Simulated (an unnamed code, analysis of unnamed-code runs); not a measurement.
# Monovacancy in Ni: vacancy formation, PBE

Subject: monovacancy in Ni. Wanted: its vacancy formation, in one set-up (PBE, 64-site cell, measured lattice, 420 eV, k: 3x3x3 Gamma-centred). The model is a cell of 64 host atoms with 1 Ni taken out. The formation energy is the energy of the cell with the vacancy less that of the same number of atoms in the perfect cell.

Measured beforehand: Vacancy formation energy: 1.6 eV (“Anomalous Diffusion along Metal/Ceramic Interfaces”, 2018, arxiv:1807.04708). The runs below try to reproduce this.

Calculated with the unnamed code; plane-wave PAW DFT, PBE; relaxation of all atoms of a defect supercell.

### Step 1. Set-up

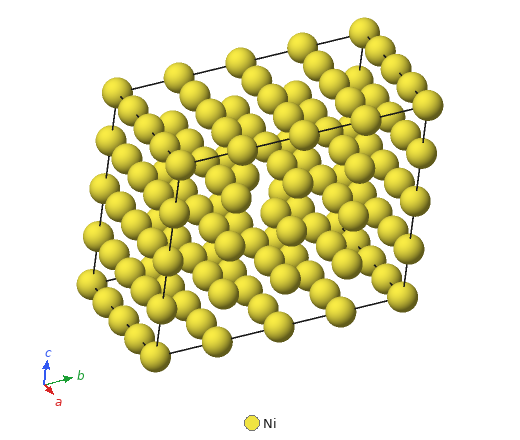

The starting structure, seen slightly off an axis (nickel yellow). Some periodic images of atoms are drawn too.

The cell holds 63 atoms: 63 Ni. Cell: a = 9.967 Å, b = 9.967 Å, c = 9.967 Å, α = 60.0°, β = 60.0°, γ = 60.0°. It derives from Ni (space group Fm-3m). Nearest the centre at fractional (0.500, 0.500, 0.500): Ni31 at 2.49 Å, Ni54 at 2.49 Å, Ni27 at 2.49 Å, Ni28 at 2.49 Å, Ni40 at 2.49 Å, Ni45 at 2.49 Å, Ni39 at 2.49 Å, Ni57 at 2.49 Å.

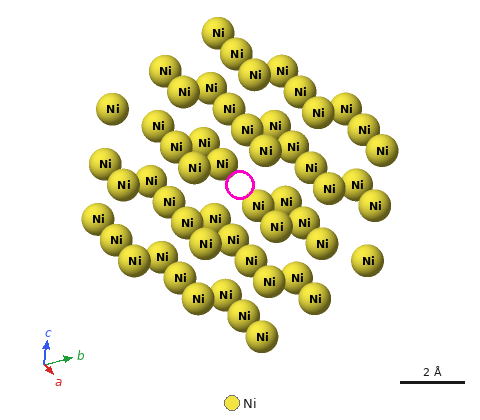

The atoms within 5 Å of the centre. A ring marks the centre wherever it is empty.

The host's primitive cell comes from a first run (plane-wave PAW DFT, PBE; relaxation of the host's atoms at the measured cell): vectors of 2.492, 2.492 and 2.492 Å. That is 10.94 Å³ an atom. The supercell is built on it.

### Step 2. Relaxation, charge 0

Every later number rests on the structure around the defect, so the atoms are relaxed at the host's lattice first.

relax/input.yaml reads:

```yaml
relax:
  f_tol: 0.02
  max_steps: 80
  escape_saddle: false
crystal:
  lattice:
    - [0.0, 7.04774, 7.04774]
    - [7.04774, 0.0, 7.04774]
    - [7.04774, 7.04774, 0.0]
  atoms:
    - { symbol: Ni, position: [0.0, 0.0, 0.0], spin: 0.7 }
    - { symbol: Ni, position: [0.0, 0.0, 0.25], spin: 0.7 }
    - { symbol: Ni, position: [0.0, 0.0, 0.5], spin: 0.7 }
    - { symbol: Ni, position: [0.0, 0.0, 0.75], spin: 0.7 }
    - { symbol: Ni, position: [0.0, 0.25, 0.0], spin: 0.7 }
    - { symbol: Ni, position: [0.0, 0.25, 0.25], spin: 0.7 }
    - { symbol: Ni, position: [0.0, 0.25, 0.5], spin: 0.7 }
    - { symbol: Ni, position: [0.0, 0.25, 0.75], spin: 0.7 }
    - { symbol: Ni, position: [0.0, 0.5, 0.0], spin: 0.7 }
    - { symbol: Ni, position: [0.0, 0.5, 0.25], spin: 0.7 }
    - { symbol: Ni, position: [0.0, 0.5, 0.5], spin: 0.7 }
    - { symbol: Ni, position: [0.0, 0.5, 0.75], spin: 0.7 }
    - { symbol: Ni, position: [0.0, 0.75, 0.0], spin: 0.7 }
    - { symbol: Ni, position: [0.0, 0.75, 0.25], spin: 0.7 }
    - { symbol: Ni, position: [0.0, 0.75, 0.5], spin: 0.7 }
    - { symbol: Ni, position: [0.0, 0.75, 0.75], spin: 0.7 }
    - { symbol: Ni, position: [0.25, 0.0, 0.0], spin: 0.7 }
    - { symbol: Ni, position: [0.25, 0.0, 0.25], spin: 0.7 }
    - { symbol: Ni, position: [0.25, 0.0, 0.5], spin: 0.7 }
    - { symbol: Ni, position: [0.25, 0.0, 0.75], spin: 0.7 }
    - { symbol: Ni, position: [0.25, 0.25, 0.0], spin: 0.7 }
    - { symbol: Ni, position: [0.25, 0.25, 0.25], spin: 0.7 }
    - { symbol: Ni, position: [0.25, 0.25, 0.5], spin: 0.7 }
    - { symbol: Ni, position: [0.25, 0.25, 0.75], spin: 0.7 }
    - { symbol: Ni, position: [0.25, 0.5, 0.0], spin: 0.7 }
    - { symbol: Ni, position: [0.25, 0.5, 0.25], spin: 0.7 }
    - { symbol: Ni, position: [0.25, 0.5, 0.5], spin: 0.7 }
    - { symbol: Ni, position: [0.25, 0.5, 0.75], spin: 0.7 }
    - { symbol: Ni, position: [0.25, 0.75, 0.0], spin: 0.7 }
    - { symbol: Ni, position: [0.25, 0.75, 0.25], spin: 0.7 }
    - { symbol: Ni, position: [0.25, 0.75, 0.5], spin: 0.7 }
    - { symbol: Ni, position: [0.25, 0.75, 0.75], spin: 0.7 }
    - { symbol: Ni, position: [0.5, 0.0, 0.0], spin: 0.7 }
    - { symbol: Ni, position: [0.5, 0.0, 0.25], spin: 0.7 }
    - { symbol: Ni, position: [0.5, 0.0, 0.5], spin: 0.7 }
    - { symbol: Ni, position: [0.5, 0.0, 0.75], spin: 0.7 }
    - { symbol: Ni, position: [0.5, 0.25, 0.0], spin: 0.7 }
    - { symbol: Ni, position: [0.5, 0.25, 0.25], spin: 0.7 }
    - { symbol: Ni, position: [0.5, 0.25, 0.5], spin: 0.7 }
    - { symbol: Ni, position: [0.5, 0.25, 0.75], spin: 0.7 }
    - { symbol: Ni, position: [0.5, 0.5, 0.0], spin: 0.7 }
    - { symbol: Ni, position: [0.5, 0.5, 0.25], spin: 0.7 }
    - { symbol: Ni, position: [0.5, 0.5, 0.75], spin: 0.7 }
    - { symbol: Ni, position: [0.5, 0.75, 0.0], spin: 0.7 }
    - { symbol: Ni, position: [0.5, 0.75, 0.25], spin: 0.7 }
    - { symbol: Ni, position: [0.5, 0.75, 0.5], spin: 0.7 }
    - { symbol: Ni, position: [0.5, 0.75, 0.75], spin: 0.7 }
    - { symbol: Ni, position: [0.75, 0.0, 0.0], spin: 0.7 }
    - { symbol: Ni, position: [0.75, 0.0, 0.25], spin: 0.7 }
    - { symbol: Ni, position: [0.75, 0.0, 0.5], spin: 0.7 }
    - { symbol: Ni, position: [0.75, 0.0, 0.75], spin: 0.7 }
    - { symbol: Ni, position: [0.75, 0.25, 0.0], spin: 0.7 }
    - { symbol: Ni, position: [0.75, 0.25, 0.25], spin: 0.7 }
    - { symbol: Ni, position: [0.75, 0.25, 0.5], spin: 0.7 }
    - { symbol: Ni, position: [0.75, 0.25, 0.75], spin: 0.7 }
    - { symbol: Ni, position: [0.75, 0.5, 0.0], spin: 0.7 }
    - { symbol: Ni, position: [0.75, 0.5, 0.25], spin: 0.7 }
    - { symbol: Ni, position: [0.75, 0.5, 0.5], spin: 0.7 }
    - { symbol: Ni, position: [0.75, 0.5, 0.75], spin: 0.7 }
    - { symbol: Ni, position: [0.75, 0.75, 0.0], spin: 0.7 }
    - { symbol: Ni, position: [0.75, 0.75, 0.25], spin: 0.7 }
    - { symbol: Ni, position: [0.75, 0.75, 0.5], spin: 0.7 }
    - { symbol: Ni, position: [0.75, 0.75, 0.75], spin: 0.7 }
basis:
  ecutwfc: 420
  xc_grid: 2
hamiltonian:
  xc: pbe
kpoints:
  mp_grid: { grid: [3, 3, 3] }
magnetization:
  spin_polarized: true
scf:
  occupations: { method: methfessel_paxton, width: 0.1 }
  max_iter: 120
output:
  forces: true
checkpoint:
  write: "../relax.run"
  compress: false
  write_wavefunctions: true
  write_every: 100000
```

Command:

```bash
> dft run input.yaml --threads 8 --pin off --max-ram 14131MiB --backend cpu --events-out ev --progress --plain --runs-dir out
```

Numbers of over 12 decimals in the logs are rounded to 6 here.

Log:

```text
[... repeated set-up lines and file paths are left out, and long positions are rounded to six places ...]
Engine: dft, aarch64-unknown-linux-gnu
Pseudopotentials: kind: paw
Pseudopotential: Ni, paw, valence charge 18, recommended cutoff 420 eV (normal), Ni.paw
Functional definition: PBE
  parameter kappa = 0.804
  parameter beta = 0.066725
  exchange = pbe_x(kappa = kappa, mu = beta*pi^2/3)
  correlation = pbe_c(beta = beta)
Crystal: 63 atoms, lattice volume = 700.132 Å³
Basis set: ecut = 420 eV, 13635 PW (Γ), exchange–correlation on 144×144×144 points (8 copies of the dense FFT grid, shifted against one another)
Bands: 707, of which v1, the nominal top of the filled ones, is band 567 counted from 1 (566 counted from 0)
Symmetry: 48 space group operations
Space group: Fm-3m (ITA 225), of the structure as read, at distance tolerance 8.9e-5 Å
Magnetic group: BNS 225.116 (UNI 1618), of the structure as read, at distance tolerance 8.9e-5 Å
k-points: 4 of 27
Non-local potential: Ni, projectors of the file, l = 0: 3, l = 1: 2, l = 2: 3, l = 3: 1
PAW form: soft (Blöchl's): semilocal exchange-correlation on the pseudo side does not see the compensation charge
PAW one-centre angular grid: Ni, 590 points (default); XC on 64 Gauss nodes
Initial density: superposition of atomic densities (chi_scale 0.1, normalization cell)
Starting moments: Σ|m| = 44.1 μB on 63 of 63 sites
Initial wavefunctions: pseudopotential atomic-orbital guess
Functional: x = pbe(κ = 0.804, μ = 0.219515), c = pbe(β = 0.066725)
iter 1 solved again at ethr=2.46e-3 eV; its pass at ethr=3.10e-3 eV (dr2=2.79e1 eV) is discarded
SCF iter   1: F=—  HF=-367850.205472 eV  |F-HF|=—  |Δ(HF+E_count)|=         —  Δρ=7.18e-2 (↑1.28e-2 ↓7.18e-2)  dr2=2.79e1  dr2_m=6.62e0  M=49.464 μB ∫|m|=51.609 μB  β_m=0.30  ethr=2.46e-3  ⟨swp⟩=2.0  Hψ=23988  notcnv=0
Mixer restart at iter 1: flushing history
preconditioner: auto → Kerker (q_TF=auto, 2.957 Å⁻¹)  [metal: Δε(μ)=0.006 eV  Ē_g=8.068 eV  σ=0.100 eV  W_gap=0.03  n_scr=306 (ndim 8)  ℏωp=35.2 eV  f_vac=0.003  D(μ)=98.97/eV (n_scr^D=1470)]
spin=Collinear: Kerker preconditioning applied to the charge; magnetization (m = ρ↑ − ρ↓) channel mixes plain (no charge-response kernel on spin).
SCF iter   2: F=—  HF=-367849.284108 eV  |F-HF|=—  |Δ(HF+E_count)|=   9.21e-1  Δρ=3.05e-2 (↑3.05e-2 ↓2.07e-2)  dr2=1.91e0  dr2_m=3.37e0  M=48.587 μB ∫|m|=51.493 μB  β_m=0.33  ethr=2.46e-3  ⟨swp⟩=2.5  Hψ=9203  notcnv=0
SCF iter   3: F=—  HF=-367869.566964 eV  |F-HF|=—  |Δ(HF+E_count)|=    2.03e1  Δρ=2.65e-2 (↑2.65e-2 ↓1.03e-2)  dr2=2.67e0  dr2_m=1.45e0  M=47.458 μB ∫|m|=51.320 μB  β_m=0.57  ethr=1.69e-4  ⟨swp⟩=2.0  Hψ=8739  notcnv=0  defer=870
SCF iter   4: F=—  HF=-367897.112166 eV  |F-HF|=—  |Δ(HF+E_count)|=    2.75e1  Δρ=1.78e-2 (↑1.78e-2 ↓1.41e-2)  dr2=5.04e0  dr2_m=6.52e-2  M=45.301 μB ∫|m|=50.811 μB  β_m=0.82  ethr=1.69e-4  ⟨swp⟩=2.4  Hψ=8659  notcnv=0  defer=870
SCF iter   5: F=—  HF=-367901.392580 eV  |F-HF|=—  |Δ(HF+E_count)|=    4.28e0  Δρ=1.36e-2 (↑9.73e-3 ↓1.36e-2)  dr2=2.41e0  dr2_m=2.95e-2  M=44.149 μB ∫|m|=50.210 μB  β_m=0.59  ethr=1.69e-4  ⟨swp⟩=2.1  Hψ=9277  notcnv=0  defer=875
SCF iter   6: F=—  HF=-367901.082675 eV  |F-HF|=—  |Δ(HF+E_count)|=   3.10e-1  Δρ=2.11e-3 (↑1.90e-3 ↓2.11e-3)  dr2=2.98e-1  dr2_m=8.14e-4  M=44.126 μB ∫|m|=50.203 μB  β_m=0.71  ethr=1.69e-4  ⟨swp⟩=2.0  Hψ=9062  notcnv=0  defer=880
SCF iter   7: F=—  HF=-367901.108527 eV  |F-HF|=—  |Δ(HF+E_count)|=         —  Δρ=1.39e-3 (↑1.14e-3 ↓1.39e-3)  dr2=4.08e-2  dr2_m=4.46e-3  M=43.998 μB ∫|m|=50.136 μB  β_m=0.71  ethr=2.63e-5  ⟨swp⟩=2.0  Hψ=7239  notcnv=0  defer=880
Mixer restart at iter 7: flushing history
SCF iter   8: F=—  HF=-367901.108308 eV  |F-HF|=—  |Δ(HF+E_count)|=   2.19e-4  Δρ=1.52e-3 (↑8.51e-4 ↓1.52e-3)  dr2=3.52e-2  dr2_m=2.22e-3  M=43.936 μB ∫|m|=50.071 μB  β_m=0.69  ethr=3.60e-6  ⟨swp⟩=2.0  Hψ=9221  notcnv=0  defer=880
SCF iter   9: F=—  HF=-367901.105706 eV  |F-HF|=—  |Δ(HF+E_count)|=   2.60e-3  Δρ=1.07e-3 (↑7.41e-4 ↓1.07e-3)  dr2=2.17e-2  dr2_m=9.18e-4  M=43.970 μB ∫|m|=50.107 μB  β_m=0.41  ethr=3.10e-6  ⟨swp⟩=2.0  Hψ=7999  notcnv=0  defer=880
SCF iter  10: F=—  HF=-367901.102611 eV  |F-HF|=—  |Δ(HF+E_count)|=   3.10e-3  Δρ=3.48e-4 (↑2.99e-4 ↓3.48e-4)  dr2=5.46e-3  dr2_m=5.52e-5  M=43.958 μB ∫|m|=50.093 μB  β_m=0.50  ethr=1.91e-6  ⟨swp⟩=2.2  Hψ=6922  notcnv=0  defer=880
SCF iter  11: F=—  HF=-367901.101650 eV  |F-HF|=—  |Δ(HF+E_count)|=   9.61e-4  Δρ=2.36e-4 (↑1.61e-4 ↓2.36e-4)  dr2=1.39e-3  dr2_m=1.08e-4  M=43.943 μB ∫|m|=50.079 μB  β_m=0.75  ethr=4.82e-7  ⟨swp⟩=2.0  Hψ=7702  notcnv=0  defer=880
SCF iter  12: F=—  HF=-367901.101892 eV  |F-HF|=—  |Δ(HF+E_count)|=   2.42e-4  Δρ=2.74e-4 (↑1.00e-4 ↓2.74e-4)  dr2=1.13e-3  dr2_m=1.22e-4  M=43.965 μB ∫|m|=50.102 μB  β_m=0.87  ethr=1.23e-7  ⟨swp⟩=2.0  Hψ=8588  notcnv=0  defer=880
SCF iter  13: F=—  HF=-367901.101928 eV  |F-HF|=—  |Δ(HF+E_count)|=   3.60e-5  Δρ=4.16e-4 (↑1.52e-4 ↓4.16e-4)  dr2=1.33e-3  dr2_m=1.32e-4  M=43.966 μB ∫|m|=50.105 μB  β_m=0.61  ethr=9.96e-8  ⟨swp⟩=2.0  Hψ=7937  notcnv=0  defer=880
[...]
SCF iter  22: F=—  HF=-367900.849912 eV  |F-HF|=—  |Δ(HF+E_count)|=   4.02e-6  S|Δr|=    0.00e0  Δρ=7.40e-5 (↑4.26e-5 ↓7.40e-5)  dr2=2.23e-5  dr2_m=1.30e-5  M=44.660 μB ∫|m|=50.849 μB  β_m=0.33  ethr=1.22e-9  ⟨swp⟩=2.0  Hψ=9353  notcnv=0  defer=880
SCF iter  23: F=—  HF=-367900.849926 eV  |F-HF|=—  |Δ(HF+E_count)|=   1.40e-5  S|Δr|=    0.00e0  Δρ=6.60e-5 (↑2.44e-5 ↓6.60e-5)  dr2=3.81e-5  dr2_m=5.50e-6  M=44.658 μB ∫|m|=50.856 μB  β_m=0.26  ethr=1.22e-9  ⟨swp⟩=2.0  Hψ=7703  notcnv=0  defer=880
SCF iter  24: F=-367900.849923 eV  HF=-367900.849926 eV  |F-HF|=2.91e-6  |Δ(HF+E_count)|=   5.56e-7  S|Δr|=    0.00e0  Δρ=2.48e-5 (↑1.39e-5 ↓2.48e-5)  dr2=4.48e-6  dr2_m=1.01e-6  M=44.658 μB ∫|m|=50.858 μB  ethr=8.82e-10  ⟨swp⟩=2.0  Hψ=15079  notcnv=0
SCF 1 converged in 24 iterations: F = -367900.849923 eV  dr2 = 4.48e-6
  greatest PAW one-centre occupation: 1.001 electrons in one spin orbital (limit 2), on the Ni atom at site 53 (counted from 0), in its partial waves of l = 1
relax step   1: F+E_penalty+E_count = -367900.84992349 eV  Δ(F+E_penalty+E_count) = +0.000e0 eV  max|allowed force component| = 1.439e-1 eV/Å  Δτ_max = 0.0000 Å  (24 SCF iters, dr2 threshold 1.00e-5 eV, accepted)
[...]
relax step   2: F+E_penalty+E_count = -367900.87273234 eV  Δ(F+E_penalty+E_count) = -2.281e-2 eV  max|allowed force component| = 9.924e-2 eV/Å  Δτ_max = 0.0085 Å  (17 SCF iters, dr2 threshold 1.29e-6 eV, accepted)
relax step   3: F+E_penalty+E_count = -367900.89093397 eV  Δ(F+E_penalty+E_count) = -1.820e-2 eV  max|allowed force component| = 4.841e-3 eV/Å  Δτ_max = 0.0180 Å  (21 SCF iters, dr2 threshold 6.16e-7 eV, accepted)
[...]
relax step   4: F+E_penalty+E_count = -367900.89093405 eV  Δ(F+E_penalty+E_count) = -7.276e-8 eV  max|allowed force component| = 4.843e-3 eV/Å  Δτ_max = 0.0000 Å  (3 SCF iters, accepted)
NSCF: frozen V_eff on 4 k-points
the band table was solved once a step of the walk had ended and its energy, with any forces and stress, was formed, with the checks that follow a solve (17125 applications of the Hamiltonian). They found nothing against the state; [...]
SCF converged after 3 iterations
Stability not checked: this state was not tested for a lower state beside it, because cold or Methfessel-Paxton smearing, or corrected tetrahedra, fill the levels in a way that the test cannot read (fill_not_monotonic; see scf.lower_state_search)
Magnetization: 44.6203 μB (589.3101 up, 544.6899 down)
Absolute magnetization: 50.8860 μB (∫|ρ↑−ρ↓|, with the PAW one-centre terms)
Spin contamination: 0.5373 ħ² per cell (⟨S²⟩ above its minimum at these occupations)
Per-site moments (μB) at R_I (Å): [(0.740814, 1.028453), (0.747644, 1.027243), (0.769179, 1.027243), [... 60 left out ...]
Free energy (F): -367900.890934 eV
Harris-Foulkes:  -367900.890934 eV  (|F-HF|=5.59e-9)
Internal energy: -367900.908684 eV  (E = F + TS)
E sigma→0 (E₀):  -367900.895372 eV
Entropy (-TS):   0.017750 eV (0.282 meV/atom)
Fermi energy:    17.704071 eV
--- Per-component energies (eV) ---
  E_band       = -18445.642553
  E_kinetic    = 17751.345621
  E_local      = -220748.633691  (includes V_loc(G=0)·N_el)
  E_nonlocal   = 40036.996189
  E_hartree    = 92231.953681
  E_xc         = -5334.200513
  E_vxc        = -6877.803819  (∫ρ·V_xc dr)
  E_paw        = -102664.583728  (= ΣΔE_a)
  E_vpaw       = -33071.493736  (= ΣTr[D̂ρ^β])
  E_aug_tail   = 0.037748  (compensation charges beyond the density's cutoff)
  E_ewald      = -189173.823991
  E_smearing   = 0.017750  (= −TS)
  E_closure    = 0.000000  (closes the sum)
  Σ components = -367900.890934   (vs F -367900.890934, Δ=0.00e0)
--- Forces (eV/Å), atoms counted from 1 ---
  atom   1  Ni     0.00000000    -0.00000000     0.00000000
  atom   2  Ni     0.00171628     0.00171628     0.00000000
  [... 24 atoms left out ...]
  atom  27  Ni     0.00000000    -0.00031619    -0.00031619
  atom  28  Ni     0.00031619    -0.00000000    -0.00031619
  [... 2 atoms left out ...]
  atom  31  Ni     0.00031619    -0.00031619    -0.00000000
  [... 7 atoms left out ...]
  atom  39  Ni    -0.00031619    -0.00000000    -0.00031619
  atom  40  Ni    -0.00000000     0.00031619    -0.00031619
  [... 2 atoms left out ...]
  atom  43  Ni     0.00031619     0.00031619     0.00000000
  [... 1 atom left out ...]
  atom  45  Ni     0.00000000    -0.00031619     0.00031619
  atom  46  Ni     0.00031619    -0.00000000     0.00031619
  [... 7 atoms left out ...]
  atom  54  Ni    -0.00031619     0.00031619     0.00000000
  [... 3 atoms left out ...]
  atom  58  Ni     0.00000000     0.00031619     0.00031619
  [... 5 atoms left out ...]
  max |Σ_I F_I| component: 3.03e-18 eV/Å
--- Band table (eV; the first three rows and the last of 8) ---
  k-point 0 ↑: bands = ["-86.0340", "-86.0302", "-86.0302", "-86.0302", [... 699 left out ...] "30.5496", "31.9687", "31.9838", "31.9838"]
  k-point 1 ↑: bands = ["-86.0330", "-86.0311", "-86.0300", "-86.0300", [... 699 left out ...] "30.3000", "30.3064", "30.8219", "30.8338"]
  [... further k-points left out ...]
--- Relaxed structure (4 steps of the walk, 4 accepted, 0 SCFs on fresh bases) ---
  F+E_penalty+E_count = -367900.89093405 eV   max|allowed force component| = 4.843e-3 eV/Å
  atoms:
    - { symbol: Ni, position: [0, 0, 0] }
    - { symbol: Ni, position: [0, 0, 0.250147] }
    [... 24 atoms left out ...]
    - { symbol: Ni, position: [0.252663, 0.500000, 0.500000] }
    - { symbol: Ni, position: [0.252663, 0.500000, 0.747337] }
    [... 2 atoms left out ...]
    - { symbol: Ni, position: [0.252663, 0.747337, 0.500000] }
    [... 7 atoms left out ...]
    - { symbol: Ni, position: [0.500000, 0.252663, 0.500000] }
    - { symbol: Ni, position: [0.500000, 0.252663, 0.747337] }
    [... 2 atoms left out ...]
    - { symbol: Ni, position: [0.500000, 0.500000, 0.747337] }
    [... 1 atom left out ...]
    - { symbol: Ni, position: [0.500000, 0.747337, 0.252663] }
    - { symbol: Ni, position: [0.500000, 0.747337, 0.500000] }
    [... 7 atoms left out ...]
    - { symbol: Ni, position: [0.747337, 0.252663, 0.500000] }
    [... 3 atoms left out ...]
    - { symbol: Ni, position: [0.747337, 0.500000, 0.500000] }
    [... 5 atoms left out ...]
```

Elapsed: 11 min, on 8 threads of Arm Neoverse V1, shared host; peak memory 9.6 GiB.

[end of part 1 of 2]

[Logs are printed without paths, hosts, clocks, repeated set-up lines and the standing remarks that a program may print on its own settings, such as how far it seeks lower states.]

[Hosts, paths, dates, database ids (printed as entryN), source tags and the programs' standing remarks are cut or masked in the printed files.]

[For some hosts the program warned that the k-mesh of the response run may be too coarse for force constants and the static dielectric constant; such warnings are not shown here.]
